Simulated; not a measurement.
# Angle-resolved view of the (100) face of ScSi2 (12-atom slab), part 2 of 4

Wanted: the bands by layer, the work function or ionisation potential, and valence spectra of the (100) face of ScSi2 (12-atom slab).

DFT, PBEsol, plane-wave PAW, default files, scalar-relativistic.

So far, work function, upper face (eV): step 3 (relaxation) 4.58.

## (4) Bands by layer

This is the main run. States are solved along the surface zone's path and weighed by where they lie along the normal, since photoemission sees the top layers.

Input file input.yaml:

```yaml
crystal:
  lattice:
    - [3.66, 0.0, 0.0]
    - [0.0, 3.87, 0.0]
    - [0.0, 0.0, 25.6220609189]
  atoms:
    - { symbol: Si, position: [0.5, 0.5, 0.7515955527] }
    - { symbol: Sc, position: [0.0, 0.0, 0.698235351] }
    - { symbol: Si, position: [0.5, 0.5, 0.6631501256] }
    - { symbol: Si, position: [0.0, 0.5, 0.6098806644] }
    - { symbol: Sc, position: [0.5, 0.0, 0.561853982] }
    - { symbol: Si, position: [0.0, 0.5, 0.520617994] }
    - { symbol: Si, position: [0.5, 0.5, 0.479382006] }
    - { symbol: Sc, position: [0.0, 0.0, 0.438146018] }
    - { symbol: Si, position: [0.5, 0.5, 0.3901193356] }
    - { symbol: Si, position: [0.0, 0.5, 0.3368498744] }
    - { symbol: Sc, position: [0.5, 0.0, 0.301764649] }
    - { symbol: Si, position: [0.0, 0.5, 0.2484044473] }
kpoints:
  mp_grid: { grid: [10, 10, 1] }
scf:
  occupations: { method: fermi_dirac, width: 0.05 }
  n_extra_bands: 13
hamiltonian:
  xc: pbesol
  pseudopotentials: { kind: paw }
output:
  forces: true
  write_potential: true
  volumetric_format: []
  efg: { contact_densities: true }
  dos:
    projected: true
    de: 0.05
    e_range: [-30, 12]
    method: { smearing: { sigma: 0.15, scheme: gaussian } }
  eigenstates:
    kpoints:
      - [0.5, 0.0, 0.0]
      - [0.45, 0.0, 0.0]
      - [0.4, 0.0, 0.0]
      - [0.35, 0.0, 0.0]
      - [0.3, 0.0, 0.0]
      - [0.25, 0.0, 0.0]
      # [... 28 more points ...]
      - [0.5, 0.125, 0.0]
      - [0.5, 0.0625, 0.0]
    e_range: [-8.0, 4.0]
    unfold:
      supercell_matrix: [[1, 0, 0], [0, 1, 0], [0, 0, 1]]
      layers:
        axis: 3
        edges: [0.092289, 0.363484, 0.384919, 0.615081, 0.636514, 0.90771]
```

On the command line:

```sh
dft run input.yaml --threads 4 --pin off --max-ram 8192MiB --backend cpu --events-out ev --progress --plain --runs-dir out
```

Numbers of over 12 decimals in the logs are rounded to 6 here.

Log:

```text
[...]
Crystal: 12 atoms, lattice volume = 362.916 Å³
Basis set: ecut = 420 eV, 7085 PW (Γ), exchange–correlation on 50×54×360 points (8 copies of the dense FFT grid, shifted against one another)
Bands: 51, of which v1, the nominal top of the filled ones, is band 38 counted from 1 (37 counted from 0)
Symmetry: 8 space group operations
[...]
k-points: 36 of 100
[...]
SCF iter   1: F=—  HF=-13420.546460 eV  |F-HF|=—  |Δ(HF+E_count)|=         —  Δρ=3.71e-3  dr2=1.78e-1  ethr=1.77e-3  ⟨swp⟩=8.8  Hψ=9880  notcnv=0  defer=5
[...]
SCF iter   7: F=-13420.527467 eV  HF=-13420.527467 eV  |F-HF|=2.18e-9  |Δ(HF+E_count)|=   2.02e-8  Δρ=1.48e-6  dr2=1.26e-8  ethr=1.32e-10  ⟨swp⟩=22.9  Hψ=16564  notcnv=0
SCF 1 converged in 7 iterations: F = -13420.527467 eV  dr2 = 1.26e-8
[...]
SCF converged after 7 iterations
Free energy (F): -13420.527467 eV
[...]
Internal energy: -13420.473678 eV  (E = F + TS)
E sigma→0 (E₀):  -13420.500572 eV
Entropy (-TS):   -0.053789 eV (-4.482 meV/atom)
Fermi energy:    4.007845 eV
[...]
--- Forces (eV/Å), atoms counted from 1 ---
  atom   1  Si     0.00000000     0.00000000    -0.02962364
  atom   2  Sc     0.00000000     0.00000000     0.00328664
  atom   3  Si     0.00000000     0.00000000     0.02839904
  atom   4  Si     0.00000000     0.00000000    -0.02161635
  atom   5  Sc     0.00000000     0.00000000     0.36447975
  atom   6  Si     0.00000000     0.00000000     2.15189823
  atom   7  Si     0.00000000     0.00000000    -2.15189823
  atom   8  Sc     0.00000000     0.00000000    -0.36447975
  atom   9  Si     0.00000000     0.00000000     0.02161635
  atom  10  Si     0.00000000     0.00000000    -0.02839904
  atom  11  Sc     0.00000000     0.00000000    -0.00328664
  atom  12  Si     0.00000000     0.00000000     0.02962364
  max |Σ_I F_I| component: 5.55e-17 eV/Å
--- PAW observables at the nuclei: V_zz in 10²¹ V/m², potentials from the cell's mean, atoms counted from 1 ---
  atom   1  Si V_zz =    -1.407662   η = 0.2976   by run symmetry: allowed
            electrostatic potential = -1355.269544 V   contact ρ = 12771.147538 e/Å³
  atom   2  Sc V_zz =    +3.377898   η = 0.0748   by run symmetry: allowed
            electrostatic potential = -2362.756508 V   contact ρ = 48424.028608 e/Å³
  atom   3  Si V_zz =    -0.219078   η = 0.7739   by run symmetry: allowed
            electrostatic potential = -1355.221141 V   contact ρ = 12761.295406 e/Å³
  atom   4  Si V_zz =    +0.527730   η = 0.2741   by run symmetry: allowed
            electrostatic potential = -1355.020562 V   contact ρ = 12760.736513 e/Å³
  atom   5  Sc V_zz =    +0.673510   η = 0.6621   by run symmetry: allowed
            electrostatic potential = -2362.695366 V   contact ρ = 48422.482362 e/Å³
  atom   6  Si V_zz =    -1.553384   η = 0.5514   by run symmetry: allowed
            electrostatic potential = -1355.236771 V   contact ρ = 12759.580704 e/Å³
  atom   7  Si V_zz =    -1.553384   η = 0.5514   by run symmetry: allowed
            electrostatic potential = -1355.236771 V   contact ρ = 12759.580704 e/Å³
  atom   8  Sc V_zz =    +0.673510   η = 0.6621   by run symmetry: allowed
            electrostatic potential = -2362.695366 V   contact ρ = 48422.482362 e/Å³
  atom   9  Si V_zz =    +0.527730   η = 0.2741   by run symmetry: allowed
            electrostatic potential = -1355.020562 V   contact ρ = 12760.736513 e/Å³
  atom  10  Si V_zz =    -0.219078   η = 0.7739   by run symmetry: allowed
            electrostatic potential = -1355.221141 V   contact ρ = 12761.295406 e/Å³
  atom  11  Sc V_zz =    +3.377898   η = 0.0748   by run symmetry: allowed
            electrostatic potential = -2362.756508 V   contact ρ = 48424.028608 e/Å³
  atom  12  Si V_zz =    -1.407662   η = 0.2976   by run symmetry: allowed
            electrostatic potential = -1355.269544 V   contact ρ = 12771.147538 e/Å³
--- Band table (eV; the first three rows and the last of 36) ---
  k-point 0: bands = [... 34 lower, 2.8548, 4.0900, 4.1054, 4.5906, 4.7857, 4.7895, 4.8904, 5.0739, ... 9 higher]
  k-point 1: bands = [... 34 lower, 3.0661, 3.7825, 3.8266, 4.4068, 4.4936, 4.5060, 4.8276, 4.9723, ... 9 higher]
  k-point 2: bands = [... 34 lower, 3.2584, 3.5462, 3.9768, 4.0042, 4.1313, 4.1778, 4.6827, 4.8420, ... 9 higher]
  k-point 35: bands = [... 34 lower, 1.7265, 1.7265, 2.1886, 2.1886, 4.2092, 4.2092, 5.4171, 5.4171, ... 9 higher]
```

The job ended after 8.2 s (4 threads of AMD EPYC 9B45 (Zen 5), shared host; peak memory 1.3 GiB; 31 s of CPU time).

Numbers from this step:

* free energy: -13420.5275 eV
* energy at zero smearing: -13420.5006 eV
* smearing term TS: 0.05379 eV
* Fermi energy: 4.008 eV
* zero of energy: Fermi level
* share of occupied states in no projected shell: 0.0116 of the occupied states in the window
* DOS at the Fermi level: 6.466 states/eV/cell
* work function, upper face: 4.565 eV
* work function, lower face: 4.565 eV

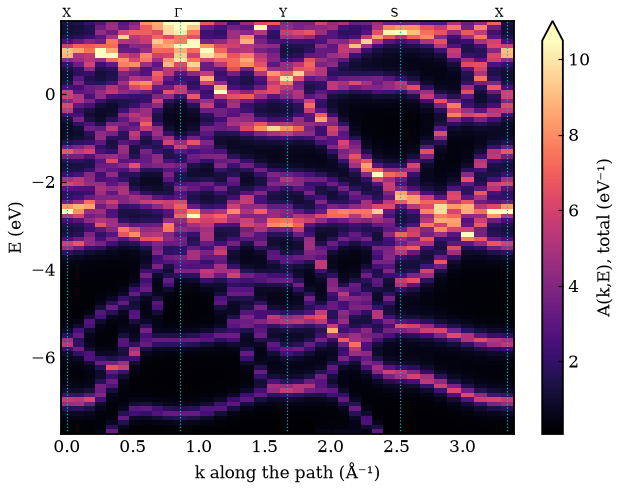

A(k,E), total over k along the path and E. Zero: Fermi level.

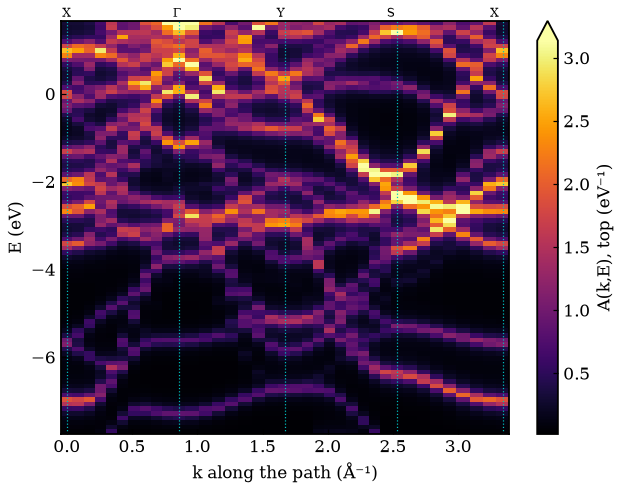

A(k,E), top over k along the path and E. Zero: Fermi level.

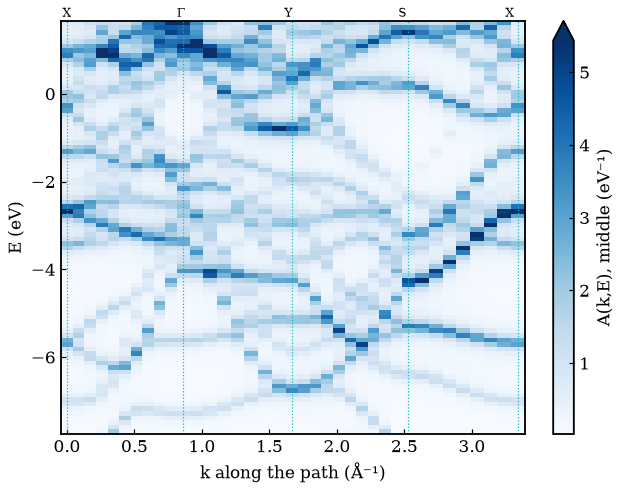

A(k,E), middle over k along the path and E. Zero: Fermi level.

Peaks of A(k,E) at the labelled points: for each region the eleven nearest the zero at most, each over 6 % of that point's highest, and the highest may be left out; weight and spread sum the levels within three half widths or 0.3 eV, so near peaks share levels. Peaks of the spectral function, the first 40 of 111 rows:

```
point  weight on  E (eV)  A (1/eV)  weight near the peak  rms spread of levels (eV)
    X      total   -5.66     6.406                     2                          0
    X      total   -3.44     6.619                     2                          0
    X      total   -2.66     12.81                     4                      0.014
    X      total   -2.02     6.901                     2                          0
    X      total   -1.32     6.724                     2                          0
    X      total   -0.32     7.192                     2                          0
    X      total   -0.02      7.18                     2                          0
    X      total     0.9     9.108                     4                      0.068
    X      total    0.98     9.089                     4                      0.068
    X        top      -7     2.156                 0.676                          0
    X        top   -5.66     1.313                 0.408                          0
    X        top   -3.44     1.964                   0.6                          0
    X        top   -2.64     2.584                 0.776                      0.006
    X        top   -2.02     3.029                 0.914                          0
    X        top   -1.32     1.693                 0.498                          0
    X        top   -0.32     1.222                 0.304                          0
    X        top   -0.02     2.202                 0.648                          0
    X        top       1     2.718                  1.13                      0.068
    X     middle      -7     1.232                  0.38                          0
    X     middle   -5.66     3.569                  1.12                          0
    X     middle   -3.44     2.475                 0.737                          0
    X     middle   -2.66     7.102                 2.233                       0.01
    X     middle   -2.02     0.539                 0.084                          0
    X     middle   -1.32     3.063                 0.925                          0
    X     middle   -0.32     3.994                 1.168                          0
    X     middle   -0.02     2.369                 0.601                          0
    X     middle     0.9     3.871                 1.579                      0.067
    Γ      total   -3.36     4.148                     2                      0.141
    Γ      total   -3.08     4.575                     3                      0.226
    Γ      total   -2.76     7.285                     4                      0.125
    Γ      total   -2.54     7.646                     4                      0.125
    Γ      total   -2.14     4.083                     1                          0
    Γ      total   -1.66      3.84                     1                          0
    Γ      total   -1.18     6.087                     2                      0.033
    Γ      total     0.1     6.872                     2                      0.008
    Γ      total     0.8     10.22                     6                      0.172
    Γ      total    1.08     11.94                     6                       0.18
    Γ      total    1.62     14.54                     7                      0.114
    Γ        top   -7.28     0.868                 0.271                          0
    Γ        top   -5.62     0.773                 0.238                          0
```

The DOS has structure finer than the step of the table below, so its rows give means over 2.5 eV, whole bins alone (the curve runs from -30.0 to 1.32 eV). Peaks (eV: height): total -28.27: 80.1, -2.77: 10.5; Si 3p -5.58: 3.59, -4.78: 3.86, -2.77: 6.87, 0.12: 2.94; Sc 3d -2.77: 2.08, -1.48: 2.50, -0.78: 2.94, 1.12: 6.14; Si 3s -11.07: 1.98, -10.47: 1.74, -9.47: 1.50, -8.18: 1.86; Sc 4s -11.38: 0.269, -5.58: 0.237, -4.88: 0.270, -3.48: 0.215.

* holds the states left over by the projection beside any projected weight of its own. DOS against E, zero at the Fermi level; means over each step; values in states/eV/cell:

```
E (eV)  total   Si 3p    Sc 3d   Si 3s    Sc 4s  Sc 4p*  Sc 3p
 -27.5   9.60  0.1000  0.00351  0.0141  0.00494       0   9.47
 -25.0      0       0        0       0        0       0      0
 -22.5      0       0        0       0        0       0      0
 -20.0      0       0        0       0        0       0      0
 -17.5      0       0        0       0        0       0      0
 -15.0      0       0        0       0        0       0      0
 -12.5   1.01   0.166   0.0278   0.664    0.141  0.0129      0
 -10.0   2.12   0.625    0.144    1.23   0.0933  0.0268      0
  -7.5   2.31    1.07    0.173   0.990   0.0617  0.0210      0
  -5.0   3.48    2.53    0.321   0.410    0.165  0.0516      0
  -2.5   6.22    3.79     1.57   0.543    0.138   0.182      0
   0.0   6.36    2.20     3.15   0.435    0.166   0.413      0
```

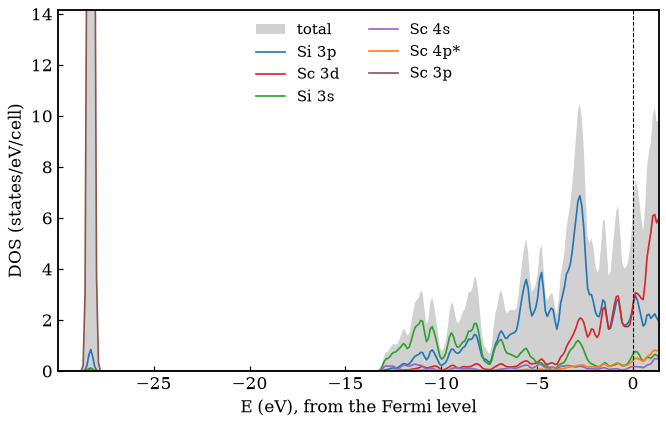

DOS against E. The peaks of deep states run off the scale.

Simulated valence spectra by photon energy, shown to 13 eV, since a deeper line would dwarf them at some energies; the 100 % can be that line's tail at the edge; this run's widths, added to any smearing of the DOS itself: Gaussian 0.1 eV, Lorentzian 0.05 eV plus 0.03 an eV of depth. The intensity by binding energy, zero at the Fermi level; values in % of the maximum within 13 eV:

```
binding energy (eV)  21.2 eV  100 eV  1486.7 eV  5414.7 eV  5950 eV
                  0     40.5    36.1       24.2       24.2     23.8
                  2     55.9    59.6       37.4       29.2     28.2
                  4     14.2    14.9       24.1       23.3     22.7
                  6     10.9    16.4       42.6       51.6     50.9
                  8     10.4    20.2       55.4       76.2     75.6
                 10     5.05    8.02       36.0       54.8     54.7
                 12        -    3.56       35.3       60.5     60.7
```

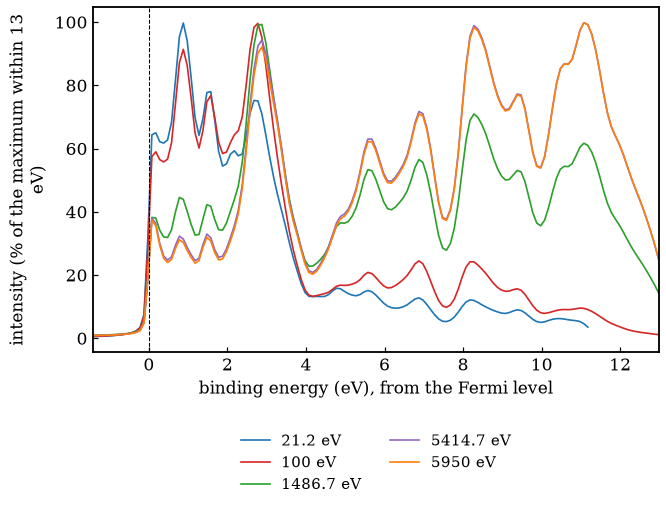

Intensity against binding energy.

Maxima picked by a test of local sharpness, so broad peaks and shoulders can be missing; peaks within 0.45 eV of a curve's cut are left out. Valence peaks, by row, the first 40 of 51 rows:

```
photon energy (eV)  binding energy (eV)  height (% of the maximum within 13 eV)  main shell  its share (%)
              21.2                10.45                                    6.23       Sc 3d          61.75
              21.2                  9.4                                   9.013       Sc 3d          65.29
              21.2                  8.2                                   12.17       Sc 3d          61.38
              21.2                 6.85                                    12.8       Sc 3d          65.07
              21.2                  5.6                                    15.1       Sc 3d           65.7
              21.2                  4.8                                   15.92       Sc 3d          71.46
              21.2                  2.7                                    75.7       Sc 3d          79.55
              21.2                 2.15                                   59.47       Sc 3d          86.77
              21.2                 1.55                                   79.33       Sc 3d          89.96
              21.2                 0.85                                     100       Sc 3d          92.07
              21.2                  0.1                                    67.3       Sc 3d          91.67
               100                28.25                                   199.8       Sc 3p          99.51
               100                   11                                   9.549       Si 3s          56.64
               100                 9.35                                   15.64       Si 3s          57.47
               100                  8.2                                   24.36       Si 3s          63.13
               100                  6.9                                   24.48       Si 3s          62.55
               100                  5.6                                   20.89       Si 3s          43.34
               100                 2.75                                     100       Si 3p          48.49
               100                 1.55                                    77.6       Sc 3d           53.9
               100                 0.85                                   91.65       Sc 3d          61.11
               100                  0.1                                   60.34       Sc 3d          61.97
              1487                28.25                                    1592       Sc 3p          99.87
              1487                 11.1                                   61.72       Si 3s          87.65
              1487                  9.4                                   53.25       Si 3s          86.47
              1487                  8.3                                   70.95       Si 3s          86.26
              1487                  6.9                                   56.74       Si 3s          81.59
              1487                  5.6                                   53.67       Si 3s          61.39
              1487                 2.85                                     100       Si 3s          49.59
              1487                  1.5                                   42.83       Si 3p           44.2
              1487                  0.8                                   45.08       Si 3p          42.67
              1487                  0.1                                   39.98       Si 3s           39.5
              5415                28.25                                    1237       Sc 3p          99.82
              5415                 11.1                                     100       Si 3s          91.56
              5415                  9.4                                   77.61       Si 3s          92.38
              5415                  8.3                                   99.03       Si 3s          93.17
              5415                  6.9                                   72.09       Si 3s           90.3
              5415                  5.6                                   63.51       Si 3s          75.66
              5415                 2.85                                   94.61       Si 3s          72.21
              5415                  1.5                                   33.25       Si 3s          56.28
              5415                  0.8                                   32.55       Si 3s          56.91
```

The planar mean, electrostatic potential oscillates, so the rows of the table below give means over windows of 2 Å about each position, cut where the curve ends. Its maxima inside the range that stand out by 2 % of the span (Å: eV): 7.1: -5.25, 9.4: -4.68, 10.7: -7.24, 12.8: -8.34, 14.9: -7.24, 16.2: -4.68, 18.5: -5.25. Its minima: 6.4: -6.73, 8.3: -10.8, 10.1: -8.06, 11.2: -9.69, 14.4: -9.69, 15.5: -8.06, 17.4: -10.8, 19.2: -6.73.

From the Fermi level. Planar mean, electrostatic potential against z; means over each step:

```
z (Å)  planar mean, electrostatic potential (eV)
    0                                       4.56
    2                                       4.56
    4                                       4.43
    6                                      -2.43
    8                                      -8.77
   10                                      -6.87
   12                                      -9.14
   14                                      -9.04
   16                                      -6.94
   18                                      -8.33
   20                                     -0.540
   22                                       4.52
   24                                       4.56
```

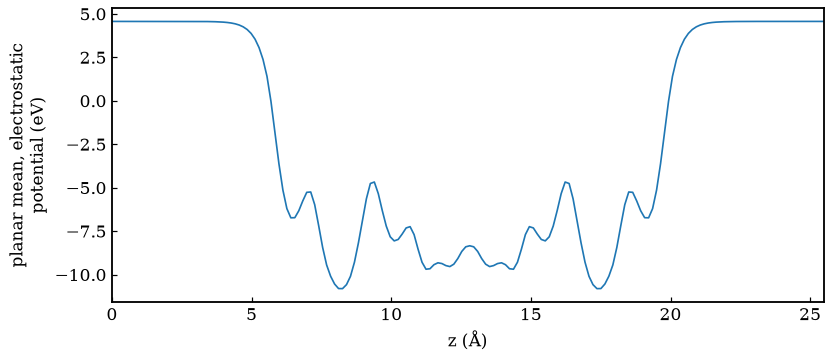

Planar mean, electrostatic potential, plotted against z.

(Part 2 of 4 ends here.)

[Logs are printed without paths, hosts, clocks, repeated set-up lines and the standing remarks that a program may print on its own settings, such as how far it seeks lower states.]

[Hosts, paths, dates, database ids (printed as entryN), source tags and the programs' standing remarks are cut or masked in the printed files.]

[Maps of the electrostatic potential energy from the program leave out the sawtooth potential of an applied field or a dipole correction, so their vacuum need not be flat; work functions include it.]
